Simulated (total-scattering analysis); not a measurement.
# Simulated diffraction from liquid diethyl ether

720 atoms of liquid diethyl ether at 460 K were simulated by classical molecular dynamics, MMFF94 bonds, angles, torsions, charges and radii (Halgren, J. Comput. Chem. 17, 490 (1996)) in harmonic and 12-6 forms. The density is 0.71 g/cm³, the mean pressure 0.2 GPa at fixed volume. All curves are averages over 8.4 ps.

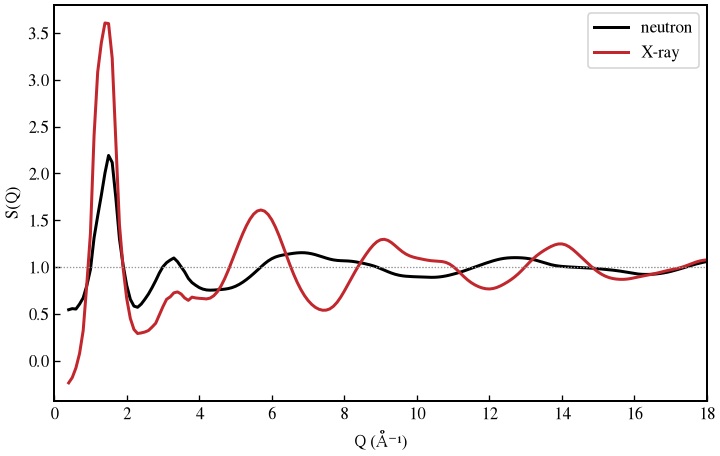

The X-ray curve is highest at Q = 1.45 Å⁻¹ (S ≈ 3.7), the neutron curve at 1.53 Å⁻¹ (S ≈ 2.2). The two differ because they weigh the pairs of atoms differently: C–C counts for 33 % with X-rays (at Q = 0, by the numbers of electrons) and 7 % with neutrons, H–H for 6 % and 45 %. For neutrons all hydrogen is taken as deuterium. A peak at 1.45 Å⁻¹, the first clear one of the X-ray curve, means a repeat length of 2π/1.45 = 4.33 Å. S(Q) may fall below zero in this (Faber–Ziman) form, because a smooth part from the difference between the atoms, ⟨f²⟩ − ⟨f⟩², is taken off first.

| pair | share for X-rays at Q = 0 (%) | share for neutrons (%) |
| --- | --- | --- |
| H–H | 5.7 | 45.3 |
| C–H | 27.2 | 36.1 |
| C–C | 32.6 | 7.2 |
| C–O | 21.8 | 3.1 |
| O–H | 9.1 | 7.9 |
| O–O | 3.6 | 0.3 |

Run time: 1.7 min on 1 thread of Arm Neoverse V2, shared host (LAMMPS, dynamics of 48300 steps in all, H10C4O, 720 atoms).

[The MMFF94 radii named for the starting cell were scaled by 0.96; in molecules described by MMFF94, hydrogen bound to N, O or S took a small fixed 12-6 site in their place.]
